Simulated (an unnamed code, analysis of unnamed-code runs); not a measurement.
# FeSO4 (Pnma): a line between two Fe sites for an added electron

Question: does an added electron stay on the Fe atom where it is started in FeSO4 (Pnma), and if so, how high is the barrier for a hop to another Fe site nearby? Model: a cell of 48 host atoms.

Program: the unnamed code. Level of theory: plane-wave PAW DFT, PBEsol+U; relaxation of all atoms of a supercell at fixed charge in a uniform background. Results are calculated unless marked as measured.

## Step 1: Set-up

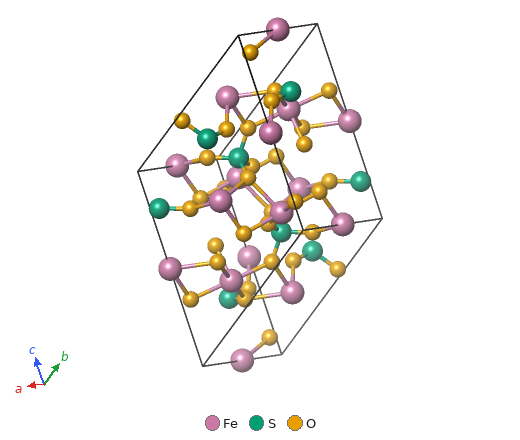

Start, viewed slightly off an axis; iron pink, sulfur teal, oxygen orange. Some periodic images of atoms are drawn too.

The cell holds 48 atoms: 8 Fe, 8 S and 32 O. Cell: a = 8.311 Å, b = 9.988 Å, c = 11.058 Å, α = 46.2°, β = 60.1°, γ = 73.7°. It derives from FeSO4 (space group Pnma). Nearest the centre at fractional (0.250, 0.250, 0.750): O43 at 1.42 Å, O35 at 1.42 Å, S9 at 2.30 Å, S13 at 2.30 Å, O17 at 2.38 Å, O21 at 2.38 Å, Fe8 at 2.41 Å, Fe7 at 2.41 Å.

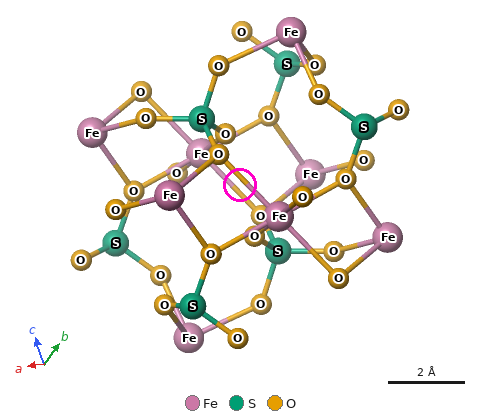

The atoms within 5 Å of the centre. A ring marks the centre wherever it is empty.

Hubbard terms: Fe d 5.0 eV. They were chosen, not fitted, to curb self-interaction in the shells named, the trial site's among them. The two sites are Fe8 and Fe7. The cell's shortest repeat is 8.3 Å. The host's moments were started antiferromagnetic in the unit cell, high spin; both sites carry the same spin direction.

## Step 2: The cell without the carrier

The neutral cell is relaxed first, from small random displacements, so that bond lengths and moments with the carrier can be set beside those of a relaxed cell without it.

The input, neutral.relax/input.yaml:

```yaml
crystal:
  lattice:
    - [-6.0e-08, 6.76682404, 4.82509291]
    - [8.7456726, -8.0e-08, 4.82509291]
    - [8.74567254, 6.76682396, 0.0]
  atoms:
    - { symbol: Fe, position: [0.25, 0.25, 0.25], spin: 4.0 }
    - { symbol: Fe, position: [0.75, 0.75, 0.75], spin: 4.0 }
    - { symbol: Fe, position: [0.25, 0.75, 0.25], spin: 4.0 }
    - { symbol: Fe, position: [0.75, 0.25, 0.75], spin: 4.0 }
    - { symbol: Fe, position: [0.0, 0.5, 0.0], spin: -4.0 }
    - { symbol: Fe, position: [0.5, 0.0, 0.5], spin: -4.0 }
    - { symbol: Fe, position: [0.0, 0.0, 0.0], spin: -4.0 }
    - { symbol: Fe, position: [0.5, 0.5, 0.5], spin: -4.0 }
    - { symbol: S, position: [0.225019, 0.297993, 0.524981] }
    - { symbol: S, position: [0.725019, 0.797993, 0.024981] }
    - { symbol: S, position: [0.297993, 0.725019, 0.952007] }
    - { symbol: S, position: [0.797993, 0.225019, 0.452007] }
    - { symbol: S, position: [0.274981, 0.202007, 0.975019] }
    - { symbol: S, position: [0.774981, 0.702007, 0.475019] }
    - { symbol: S, position: [0.202007, 0.774981, 0.547993] }
    - { symbol: S, position: [0.702007, 0.274981, 0.047993] }
    - { symbol: O, position: [0.050765, 0.179781, 0.699235] }
    - { symbol: O, position: [0.550765, 0.679781, 0.199235] }
    - { symbol: O, position: [0.179781, 0.550765, 0.070219] }
    - { symbol: O, position: [0.679781, 0.050765, 0.570219] }
    - { symbol: O, position: [0.449235, 0.320219, 0.800765] }
    - { symbol: O, position: [0.949235, 0.820219, 0.300765] }
    - { symbol: O, position: [0.320219, 0.949235, 0.429781] }
    - { symbol: O, position: [0.820219, 0.449235, 0.929781] }
    - { symbol: O, position: [0.31576, 0.216277, 0.43424] }
    - { symbol: O, position: [0.81576, 0.716277, 0.93424] }
    - { symbol: O, position: [0.216277, 0.81576, 0.033723] }
    - { symbol: O, position: [0.716277, 0.31576, 0.533723] }
    - { symbol: O, position: [0.18424, 0.283723, 0.06576] }
    - { symbol: O, position: [0.68424, 0.783723, 0.56576] }
    - { symbol: O, position: [0.283723, 0.68424, 0.466277] }
    - { symbol: O, position: [0.783723, 0.18424, 0.966277] }
    - { symbol: O, position: [0.197772, 0.640696, 0.734364] }
    - { symbol: O, position: [0.697772, 0.140696, 0.234364] }
    - { symbol: O, position: [0.140696, 0.197772, 0.927169] }
    - { symbol: O, position: [0.640696, 0.697772, 0.427169] }
    - { symbol: O, position: [0.484364, 0.677169, 0.947771] }
    - { symbol: O, position: [0.984364, 0.177169, 0.447771] }
    - { symbol: O, position: [0.177169, 0.484364, 0.390696] }
    - { symbol: O, position: [0.677169, 0.984364, 0.890696] }
    - { symbol: O, position: [0.302228, 0.859304, 0.765636] }
    - { symbol: O, position: [0.802228, 0.359304, 0.265636] }
    - { symbol: O, position: [0.359304, 0.302228, 0.572831] }
    - { symbol: O, position: [0.859304, 0.802228, 0.072831] }
    - { symbol: O, position: [0.015636, 0.822831, 0.552229] }
    - { symbol: O, position: [0.515636, 0.322831, 0.052229] }
    - { symbol: O, position: [0.322831, 0.015636, 0.109304] }
    - { symbol: O, position: [0.822831, 0.515636, 0.609304] }
basis:
  ecutwfc: 420
  xc_grid: 2
hamiltonian:
  xc: pbesol
  hubbard: { sites: [{ species: Fe, l: d, u_eff: 5.0 }] }
kpoints:
  mp_grid: { grid: [1, 1, 1] }
magnetization:
  spin_polarized: true
  initial_magnetization: 0
  spin_locking: { lock_magnetization: hard }
scf:
  occupations: { method: fermi_dirac, width: 0.01 }
  max_iter: 120
  lower_state_search: "off"
output:
  forces: true
relax:
  f_tol: 0.02
  max_steps: 70
  random_displacement: { amplitude: 0.04, seed: 8387 }
checkpoint:
  write: "../neutral.relax.run"
  compress: false
  write_wavefunctions: true
  write_every: 100000
```

The run is started by

```bash
$ dft run input.yaml --threads 8 --pin off --max-ram 17899MiB --backend cpu --events-out ev --progress --plain --runs-dir out
```

Numbers of over 12 decimals in the logs are rounded to 6 here.

What it wrote:

```text
[... repeated set-up lines and file paths are left out, and long positions are rounded to six places ...]
Fe: projections on atomic orbitals take those of the free atom [Ne] 3s2 3p6 3d6 4s2, of charge +0.00 (hamiltonian.pseudopotentials.projection_atoms); the dataset's partial waves leave at most 1.1e-6 of an orbital's norm unspanned inside its sphere
S: projections on atomic orbitals take those of the free atom [Ne] 3s2 3p4, of charge +0.00 (hamiltonian.pseudopotentials.projection_atoms); the dataset's partial waves leave at most 1.6e-7 of an orbital's norm unspanned inside its sphere
O: projections on atomic orbitals take those of the free atom [He] 2s2 2p4, of charge +0.00 (hamiltonian.pseudopotentials.projection_atoms); the dataset's partial waves leave at most 1.9e-8 of an orbital's norm unspanned inside its sphere
Engine: dft, aarch64-unknown-linux-gnu
Pseudopotentials: kind: paw
Pseudopotential: Fe, paw, valence charge 16, recommended cutoff 420 eV (normal), Fe.paw
Pseudopotential: S, paw, valence charge 6, recommended cutoff 420 eV (normal), S.paw
Pseudopotential: O, paw, valence charge 6, recommended cutoff 420 eV (normal), O.paw
Functional definition: PBEsol
  exchange = pbesol_x
  correlation = pbesol_c
Crystal: 48 atoms, lattice volume = 571.102 Å³
Basis set: ecut = 420 eV, 11163 PW (Γ), exchange–correlation on 120×144×150 points (8 copies of the dense FFT grid, shifted against one another)
Bands: 232, of which v1, the nominal top of the filled ones, is band 184 counted from 1 (183 counted from 0)
Symmetry: 1 space group operations
k-points: 1
[...]
[... 5 atoms left out ...]
  atom  27  O     -0.00193543    -0.00125863     0.00032147
  [... 3 atoms left out ...]
  atom  31  O      0.00029047     0.00020981    -0.00203703
  [... 3 atoms left out ...]
  atom  35  O     -0.00087544     0.00228886    -0.00047157
  [... 7 atoms left out ...]
  atom  43  O      0.00288086    -0.00230403     0.00086785
[...]
max |Σ_I F_I| component: 7.31e-5 eV/Å
--- Band table (eV) ---
  k-point 0 ↑: bands = ["-82.2592", "-82.2587", "-82.2583", "-82.2578", [... 224 left out ...] "14.4661", "14.6596", "14.6653", "14.7201"]
  k-point 0 ↓: bands = ["-82.2594", "-82.2592", "-82.2585", "-82.2581", [... 224 left out ...] "14.4661", "14.6595", "14.6652", "14.7201"]
Occupation matrices written to <dir>
--- Relaxed structure (5 steps of the walk, 5 accepted, 0 SCFs on fresh bases) ---
  F+E_penalty+E_count = -60589.19210600 eV   max|allowed force component| = 8.134e-3 eV/Å
  atoms:
    - { symbol: Fe, position: [0.250673, 0.250923, 0.249442] }
    - { symbol: Fe, position: [0.750703, 0.750898, 0.749401] }
[...]
- { symbol: Fe, position: [0.000529, 0.000756, -0.000288] }
    - { symbol: Fe, position: [0.500704, 0.500714, 0.499506] }
    - { symbol: S, position: [0.225222, 0.298592, 0.524962] }
[...]
- { symbol: S, position: [0.276142, 0.203005, 0.974076] }
[...]
- { symbol: O, position: [0.051320, 0.179413, 0.698910] }
[...]
- { symbol: O, position: [0.450095, 0.322062, 0.800162] }
[...]
- { symbol: O, position: [0.218008, 0.816927, 0.032208] }
    [... 3 atoms left out ...]
    - { symbol: O, position: [0.283403, 0.684738, 0.466736] }
    [... 3 atoms left out ...]
    - { symbol: O, position: [0.142534, 0.199035, 0.925541] }
    [... 7 atoms left out ...]
    - { symbol: O, position: [0.358898, 0.302476, 0.573479] }
    [... 5 atoms left out ...]
[key lines of the parts left out:]
SCF converged after 13 iterations
Magnetization: 0.0000 μB (184.0000 up, 184.0000 down)
Free energy (F): -60589.192106 eV
Fermi energy:    7.463697 (↑ 7.463699, ↓ 7.463695) eV
```

Elapsed: 35 s, on 8 threads of Arm Neoverse V1, shared host; peak memory 1.3 GiB.

The largest displacement from an ideal site is 0.012 Å.

(Part 1 of 3 ends here.)

[Logs are printed without paths, hosts, clocks, repeated set-up lines and the standing remarks that a program may print on its own settings, such as how far it seeks lower states.]

[Hosts, paths, dates, database ids (printed as entryN), source tags and the programs' standing remarks are cut or masked in the printed files.]
